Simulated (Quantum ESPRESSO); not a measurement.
# Monolayer GeS, strain +5 %: surface electronic structure, part 2 of 5

Wanted: the bands by layer, the work function or ionisation potential, and valence spectra of monolayer GeS, strain +5 %.

Quantum ESPRESSO 7.5; DFT, PBEsol, plane waves, ultrasoft GBRV pseudopotentials, scalar-relativistic.

So far: Set-up; Projected DOS and spectra.

## Step 3: Relaxation

System of this step: GeS. The cell holds 4 atoms: 2 Ge and 2 S. Its edges and angles: a = 3.828 Å, b = 4.514 Å, c = 17.681 Å, α = 90.0°, β = 90.0°, γ = 90.0°. It derives from GeS. How the cell was made: sheets cut from a layered crystal; 1 sheet; biaxial strain (%): 5. Regions: L1, 2 atoms (1 S and 1 Ge); L2, 2 atoms (1 Ge and 1 S). Vacuum lies along c.

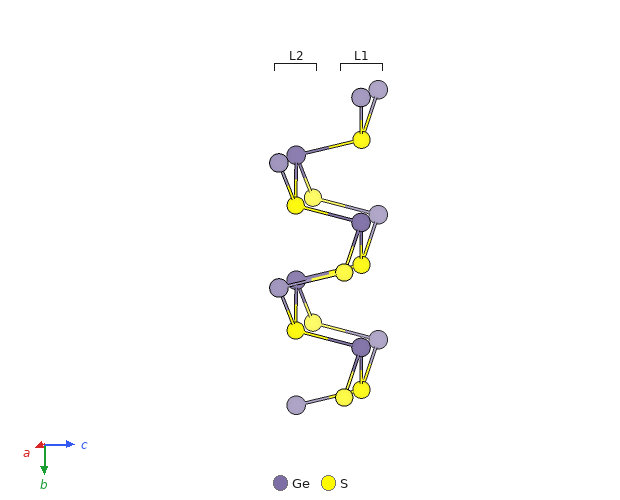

The cell of this step (germanium purple, sulfur yellow). 1×2×1 cells are drawn. Some periodic images of atoms are drawn too.

Levels and vacuum steps follow bond lengths, so the atoms are relaxed first. A dispersion term is on.

relax.in reads:

```
&control
  calculation = 'relax'
  prefix = 'pes'
  outdir = './tmp'
  pseudo_dir = './pp'
  tprnfor = .true.
  nstep = 45
  forc_conv_thr = 0.00117
/
&system
  ibrav = 0
  nat = 4
  ntyp = 2
  ecutwfc = 40.0
  ecutrho = 200.0
  occupations = 'smearing'
  nbnd = 28
  smearing = 'fd'
  degauss = 0.00147
  vdw_corr = 'dft-d3'
  dftd3_version = 4
/
&electrons
  conv_thr = 2.4e-08
  mixing_beta = 0.3
  electron_maxstep = 120
  mixing_mode = 'local-TF'
/
&ions
/
ATOMIC_SPECIES
Ge 72.6300 ge_pbesol_v1.4.uspp.F.UPF
S 32.0600 s_pbesol_v1.4.uspp.F.UPF
CELL_PARAMETERS angstrom
 3.828300000 0.000000000 0.000000000
 0.000000000 4.513950000 0.000000000
 0.000000000 0.000000000 17.681039800
ATOMIC_POSITIONS crystal
Ge 0.750000000 0.627700000 0.575816802
S 0.250000000 0.997700000 0.558981797
S 0.750000000 0.497700000 0.441018203
Ge 0.250000000 0.127700000 0.424183198
K_POINTS automatic
6 6 1 0 0 0
```

Command:

```
OMP_NUM_THREADS=1 mpirun -n 4 pw.x -nk 4 -in relax.in > relax.out
```

The program printed:

```text
[banner, memory and clock lines left out]
Program PWSCF v.7.5 starts

          URL

     Message from routine setup:
     using ibrav=0 with symmetry is DISCOURAGED, use correct ibrav instead

     G-vector sticks info

     bravais-lattice index     =            0
     lattice parameter (alat)  =       7.2344  a.u.
     unit-cell volume          =    2061.8977 (a.u.)^3
     number of atoms/cell      =            4
     number of atomic types    =            2
     number of electrons       =        40.00
     number of Kohn-Sham states=           28
     kinetic-energy cutoff     =      40.0000  Ry
     charge density cutoff     =     200.0000  Ry
     scf convergence threshold =      2.4E-08
     mixing beta               =       0.3000
     number of iterations used =            8  local-TF  mixing
     energy convergence thresh.=      1.0E-04
     force convergence thresh. =      1.2E-03
     Exchange-correlation= SLA  PW   PSX  PSC
                           (   1   4  10   8   0   0   0)
     nstep                     =           45

     celldm(1)=   7.234439  celldm(2)=   0.000000  celldm(3)=   0.000000
     celldm(4)=   0.000000  celldm(5)=   0.000000  celldm(6)=   0.000000

     crystal axes: (cart. coord. in units of alat)
               a(1) = (   1.000000   0.000000   0.000000 )
               a(2) = (   0.000000   1.179100   0.000000 )
               a(3) = (   0.000000   0.000000   4.618509 )

     reciprocal axes: (cart. coord. in units 2 pi/alat)
               b(1) = (  1.000000  0.000000  0.000000 )
               b(2) = (  0.000000  0.848104  0.000000 )
               b(3) = (  0.000000  0.000000  0.216520 )

     PseudoPot. # 1 for Ge read from file:
     ./pp/ge_pbesol_v1.4.uspp.F.UPF
     Pseudo is Ultrasoft + core correction, Zval = 14.0
     Generated by new atomic code, or converted to UPF format
     Using radial grid of  873 points,  6 beta functions with:
                l(1) =   0
                l(2) =   0
                l(3) =   1
                l(4) =   1
                l(5) =   2
                l(6) =   2
     Q(r) pseudized with  8 coefficients,  rinner =    1.400   1.400   1.400
                                                       1.400   1.400

     PseudoPot. # 2 for S  read from file:
     ./pp/s_pbesol_v1.4.uspp.F.UPF
     Pseudo is Ultrasoft + core correction, Zval =  6.0
     Generated by new atomic code, or converted to UPF format
     Using radial grid of  907 points,  6 beta functions with:
                l(1) =   0
                l(2) =   0
                l(3) =   1
                l(4) =   1
                l(5) =   2
                l(6) =   2
     Q(r) pseudized with  8 coefficients,  rinner =    1.300   1.300   1.300
                                                       1.300   1.300

     atomic species   valence    mass     pseudopotential
     Ge               14.00    72.63000     Ge( 1.00)
     S                 6.00    32.06000     S ( 1.00)

      4 Sym. Ops. (no inversion) found ( 3 have fractional translation)

   Cartesian axes

     site n.     atom                  positions (alat units)
         1        Ge     tau(   1) = (   0.7500000   0.7401213   2.6594154  )
         2        S      tau(   2) = (   0.2500000   1.1763885   2.5816627  )
         3        S      tau(   3) = (   0.7500000   0.5868383   2.0368467  )
         4        Ge     tau(   4) = (   0.2500000   0.1505711   1.9590941  )

     DFT-D3 Dispersion Correction (3-body terms):
       Reference C6 values for interpolation:

         atom   Coordination number   C6
         S          0.000           268.01
         S          0.995           261.99
         S          1.990           251.62
         Ge         0.000           727.09
         Ge         0.943           633.70
         Ge         1.945           573.31
         Ge         2.919           459.90
         Ge         3.897           360.58

       Values used:

         atom   Coordination number  R0_AB[au]  C6      C8
         Ge         2.789            3.649    465.24  42849.69
         S          2.785            3.128    251.62  12327.27
         S          2.785            3.128    251.62  12327.27
         Ge         2.789            3.649    465.24  42849.69

         Molecular C6 ( Ry / a.u.^6 ) =      5583.35

     number of k points=    16  Fermi-Dirac smearing, width (Ry)=  0.0015
                       cart. coord. in units 2pi/alat
        k(    1) = (   0.0000000   0.0000000   0.0000000), wk =   0.0555556
        k(    2) = (   0.0000000   0.1413507   0.0000000), wk =   0.1111111
        k(    3) = (   0.0000000   0.2827014   0.0000000), wk =   0.1111111
        k(    4) = (   0.0000000  -0.4240521   0.0000000), wk =   0.0555556
        k(    5) = (   0.1666667   0.0000000   0.0000000), wk =   0.1111111
        k(    6) = (   0.1666667   0.1413507   0.0000000), wk =   0.2222222
        k(    7) = (   0.1666667   0.2827014   0.0000000), wk =   0.2222222
        k(    8) = (   0.1666667  -0.4240521   0.0000000), wk =   0.1111111
        k(    9) = (   0.3333333   0.0000000   0.0000000), wk =   0.1111111
        k(   10) = (   0.3333333   0.1413507   0.0000000), wk =   0.2222222
        k(   11) = (   0.3333333   0.2827014   0.0000000), wk =   0.2222222
        k(   12) = (   0.3333333  -0.4240521   0.0000000), wk =   0.1111111
        k(   13) = (  -0.5000000   0.0000000   0.0000000), wk =   0.0555556
        k(   14) = (  -0.5000000   0.1413507   0.0000000), wk =   0.1111111
        k(   15) = (  -0.5000000   0.2827014   0.0000000), wk =   0.1111111
        k(   16) = (  -0.5000000  -0.4240521   0.0000000), wk =   0.0555556

     Dense  grid:    98489 G-vectors     FFT dimensions: (  36,  40, 160)

     Smooth grid:    70545 G-vectors     FFT dimensions: (  30,  36, 135)

     Initial potential from superposition of free atoms

     starting charge      39.9983, renormalised to      40.0000

     negative rho (up, down):  2.522E-04 0.000E+00
     Starting wfcs are   26 randomized atomic wfcs +    2 random wfcs

     per-process dynamical memory:    87.2 Mb

     Self-consistent Calculation

     iteration #  1     ecut=    40.00 Ry     beta= 0.30
     Davidson diagonalization with overlap
     ethr =  1.00E-02,  avg # of iterations =  5.9

     Threshold (ethr) on eigenvalues was too large:
     Diagonalizing with lowered threshold

     Davidson diagonalization with overlap
     ethr =  4.02E-04,  avg # of iterations =  3.4

     negative rho (up, down):  6.640E-07 0.000E+00

     total energy              =    -474.50954437 Ry
     estimated scf accuracy    <       0.15774791 Ry

[...]
energy             old  =    -474.4983427053 Ry
     energy             new  =    -474.4983771110 Ry

     CASE: energy            _new < energy            _old

     new trust radius        =       0.0137468851 bohr
     new conv_thr            =       0.0000000002 Ry

ATOMIC_POSITIONS (crystal)
Ge               0.7500000000        0.6364844551        0.5707006462
S                0.2500000000        0.9889155449        0.5584411302
S                0.7500000000        0.4889155449        0.4415588698
Ge               0.2500000000        0.1364844551        0.4292993538

     XML data file
     NEW-OLD atomic charge density approx. for the potential

[...]
per-process dynamical memory:    91.6 Mb

     Self-consistent Calculation

[...]
Threshold (ethr) on eigenvalues was too large:
     Diagonalizing with lowered threshold

[...]
End of self-consistent calculation

[...]
k = 0.0000-0.4241 0.0000 (  8822 PWs)   bands (ev):

[...]
k = 0.1667-0.4241 0.0000 (  8790 PWs)   bands (ev):

[...]
k = 0.3333 0.1414 0.0000 (  8826 PWs)   bands (ev):

[...]
k = 0.3333 0.2827 0.0000 (  8797 PWs)   bands (ev):

[...]
k = 0.3333-0.4241 0.0000 (  8790 PWs)   bands (ev):

[...]
k =-0.5000 0.0000 0.0000 (  8810 PWs)   bands (ev):

[...]
k =-0.5000 0.1414 0.0000 (  8826 PWs)   bands (ev):

[...]
k =-0.5000 0.2827 0.0000 (  8824 PWs)   bands (ev):

[...]
k =-0.5000-0.4241 0.0000 (  8808 PWs)   bands (ev):

[...]
4.2733   4.2733   5.1342   5.1342

     the Fermi energy is    -0.5801 ev

!    total energy              =    -474.49841152 Ry
[...]
smearing contrib. (-TS)   =      -0.00000000 Ry
     internal energy E=F+TS    =    -474.49841152 Ry

     The total energy is F=E-TS. E is the sum of the following terms:
     one-electron contribution =   -1314.14742301 Ry
     hartree contribution      =     675.52952344 Ry
     xc contribution           =    -131.66862364 Ry
     ewald contribution        =     295.83270605 Ry
     DFT-D3 Dispersion         =      -0.04459436 Ry

     convergence has been achieved in   9 iterations

[...]
Forces acting on atoms (cartesian axes, Ry/au):

     atom    1 type  1   force =    -0.00000000   -0.00119159   -0.00158424
     atom    2 type  2   force =     0.00000000    0.00119159   -0.00017893
     atom    3 type  2   force =     0.00000000    0.00119159    0.00017893
     atom    4 type  1   force =     0.00000000   -0.00119159    0.00158424

     Total force =     0.003281     Total SCF correction =     0.000045
     Energy error            =      3.4E-05 Ry
     Gradient error          =      1.6E-03 Ry/Bohr

     number of scf cycles    =  10
     number of bfgs steps    =   9

     energy             old  =    -474.4983771110 Ry
     energy             new  =    -474.4984115225 Ry

     CASE: energy            _new < energy            _old

     new trust radius        =       0.0136018009 bohr
     new conv_thr            =       0.0000000002 Ry

ATOMIC_POSITIONS (crystal)
Ge               0.7500000000        0.6362837427        0.5704160317
S                0.2500000000        0.9891162573        0.5588449817
S                0.7500000000        0.4891162573        0.4411550183
Ge               0.2500000000        0.1362837427        0.4295839683

     XML data file
     NEW-OLD atomic charge density approx. for the potential

[...]
per-process dynamical memory:    91.6 Mb

     Self-consistent Calculation

[...]
Threshold (ethr) on eigenvalues was too large:
     Diagonalizing with lowered threshold

[...]
total energy              =    -474.49843547 Ry
     estimated scf accuracy    <       0.00001040 Ry

     iteration #  2     ecut=    40.00 Ry     beta= 0.30
     Davidson diagonalization with overlap
     ethr =  2.60E-08,  avg # of iterations =  1.0

     negative rho (up, down):  9.868E-05 0.000E+00

     total energy              =    -474.49843366 Ry
     estimated scf accuracy    <       0.00000635 Ry

     iteration #  3     ecut=    40.00 Ry     beta= 0.30
     Davidson diagonalization with overlap
     ethr =  1.59E-08,  avg # of iterations =  2.0

     negative rho (up, down):  9.019E-05 0.000E+00

     total energy              =    -474.49843426 Ry
     estimated scf accuracy    <       0.00000012 Ry

     iteration #  4     ecut=    40.00 Ry     beta= 0.30
     Davidson diagonalization with overlap
     ethr =  3.02E-10,  avg # of iterations =  4.0

     negative rho (up, down):  8.465E-05 0.000E+00

     total energy              =    -474.49843427 Ry
     estimated scf accuracy    <       0.00000006 Ry

     iteration #  5     ecut=    40.00 Ry     beta= 0.30
     Davidson diagonalization with overlap
     ethr =  1.45E-10,  avg # of iterations =  2.0

     negative rho (up, down):  8.289E-05 0.000E+00

     total energy              =    -474.49843427 Ry
     estimated scf accuracy    <       0.00000002 Ry

     iteration #  6     ecut=    40.00 Ry     beta= 0.30
     Davidson diagonalization with overlap
     ethr =  3.77E-11,  avg # of iterations =  1.5

     negative rho (up, down):  7.713E-05 0.000E+00

     total energy              =    -474.49843428 Ry
     estimated scf accuracy    <          7.5E-09 Ry

     iteration #  7     ecut=    40.00 Ry     beta= 0.30
     Davidson diagonalization with overlap
     ethr =  1.87E-11,  avg # of iterations =  2.0

     negative rho (up, down):  7.445E-05 0.000E+00

     total energy              =    -474.49843428 Ry
     estimated scf accuracy    <          1.3E-09 Ry

     iteration #  8     ecut=    40.00 Ry     beta= 0.30
     Davidson diagonalization with overlap
     ethr =  3.23E-12,  avg # of iterations =  2.0

     negative rho (up, down):  7.065E-05 0.000E+00

     total energy              =    -474.49843428 Ry
     estimated scf accuracy    <          8.0E-10 Ry

     iteration #  9     ecut=    40.00 Ry     beta= 0.30
     Davidson diagonalization with overlap
     ethr =  2.00E-12,  avg # of iterations =  2.0

     negative rho (up, down):  6.843E-05 0.000E+00

     End of self-consistent calculation

          k = 0.0000 0.0000 0.0000 (  8857 PWs)   bands (ev):

[...]
2.7601   3.4517   3.6208   4.0537

          k = 0.0000 0.1414 0.0000 (  8823 PWs)   bands (ev):

[...]
2.9301   3.4681   3.6520   3.6874

          k = 0.0000 0.2827 0.0000 (  8799 PWs)   bands (ev):

[...]
2.4614   2.9925   3.7640   4.2289

          k = 0.0000-0.4241 0.0000 (  8822 PWs)   bands (ev):

[...]
2.1545   2.1545   4.5774   4.5774

          k = 0.1667 0.0000 0.0000 (  8825 PWs)   bands (ev):

[...]
-4.8162  -3.7791  -2.8429  -2.0580   0.5077   0.8453   1.3710   1.6569
     3.0168   3.2423   3.7104   3.7952

          k = 0.1667 0.1414 0.0000 (  8828 PWs)   bands (ev):

   -26.0064 -26.0055 -26.0002 -25.9978 -25.9749 -25.9677 -25.9562 -25.9527
   -25.9469 -25.9432 -15.3842 -13.9740  -9.7250  -7.7306  -5.6961  -5.4536
    -4.1803  -4.0546  -2.6535  -2.2685   0.7428   0.7498   1.2126   1.8448
     2.8031   3.1167   3.7812   3.8597

          k = 0.1667 0.2827 0.0000 (  8812 PWs)   bands (ev):

   -26.0062 -26.0056 -26.0000 -25.9984 -25.9731 -25.9690 -25.9554 -25.9533
   -25.9461 -25.9440 -15.0775 -14.2400  -9.5985  -8.4889  -5.6983  -5.0491
    -4.4382  -3.7116  -2.5363  -2.4944   0.6943   0.9993   1.3503   1.7495
     2.7346   2.9442   4.0236   4.3015

          k = 0.1667-0.4241 0.0000 (  8790 PWs)   bands (ev):

   -26.0059 -26.0059 -25.9992 -25.9992 -25.9710 -25.9710 -25.9543 -25.9543
   -25.9450
```

It took 4.1 min on 4 MPI ranks of Arm Neoverse V2, shared host; 16 min of CPU time.

Step by step:

| step | energy less that of the first step (eV) | largest force (eV/Å) |
| --- | --- | --- |
| 1 | 0.0000 | 0.8194 |
| 2 | -0.0335 | 0.6796 |
| 3 | -0.0627 | 0.5237 |
| 4 | -0.0910 | 0.2746 |
| 5 | -0.1003 | 0.0876 |
| 6 | -0.1006 | 0.0724 |
| 7 | -0.1009 | 0.0593 |
| 8 | -0.1013 | 0.0439 |
| 9 | -0.1018 | 0.0411 |
| 10 | -0.1023 | 0.0510 |
| 11 | -0.1026 | 0.0531 |
| 12 | -0.1028 | 0.0449 |
| 13 | -0.1031 | 0.0308 |

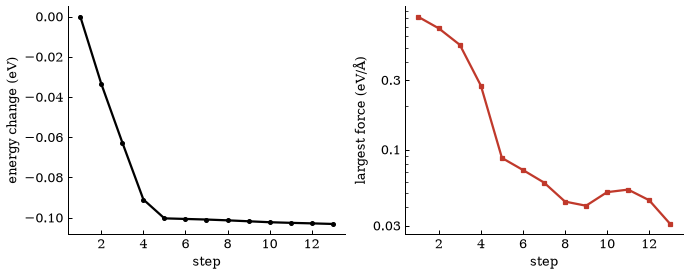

Energy and largest force along the relaxation.

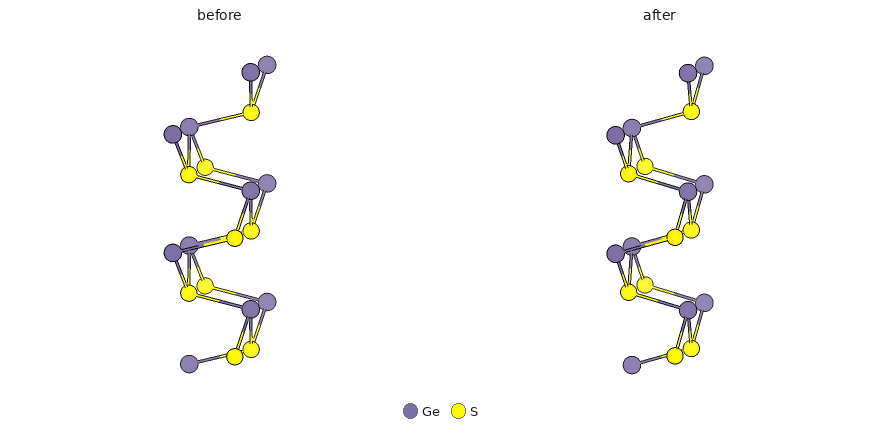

The structure before and after the relaxation, drawn at the same scale.

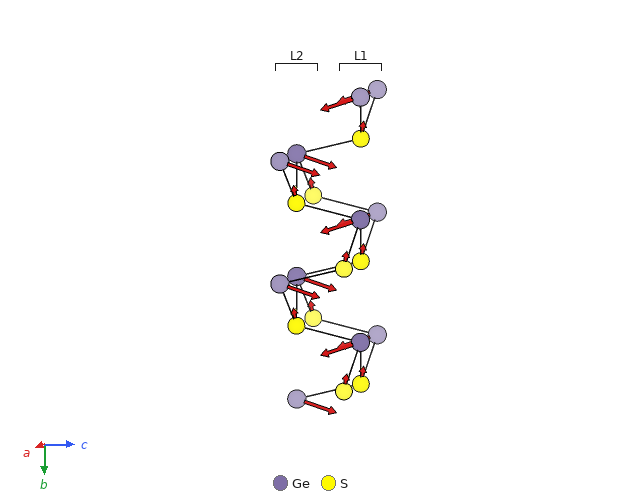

Displacements in the relaxation, exaggerated; the longest in the cell stands for 0.11 Å. 1×2×1 cells are drawn. Some periodic images of atoms are drawn too.

The atoms that moved most (Å):

| atom | dx | dy | dz | length |
| --- | --- | --- | --- | --- |
| Ge4 | 0.000 | 0.035 | 0.105 | 0.110 |
| Ge1 | 0.000 | 0.035 | -0.105 | 0.110 |
| S2 | 0.000 | -0.035 | 0.006 | 0.035 |
| S3 | 0.000 | -0.035 | -0.006 | 0.035 |

The relaxed structure:

```xyz
4
Lattice="3.8283 0.0000 0.0000 0.0000 4.5139 0.0000 0.0000 0.0000 17.6810" Properties=species:S:1:pos:R:3
Ge    2.8712    2.8682   10.0762
S     0.9571    4.4688    9.8892
S     2.8712    2.2118    7.7919
Ge    0.9571    0.6112    7.6048
```

Numbers from this step:

```
free energy       : -6455.8806 eV
Fermi energy      : -0.6436 eV
gap on the k-mesh : 1.771 eV
```

The relaxation ends 26 meV an atom lower, with a largest force of 0.031 eV/Å.

(Part 2 of 5 ends here.)

[Logs are printed without paths, hosts, clocks, repeated set-up lines and the standing remarks that a program may print on its own settings, such as how far it seeks lower states.]

[Hosts, paths, dates, database ids (printed as entryN), source tags and the programs' standing remarks are cut or masked in the printed files.]

[Maps of the electrostatic potential energy from the unnamed code leave out the sawtooth potential of an applied field or a dipole correction, so their vacuum need not be flat; work functions include it.]
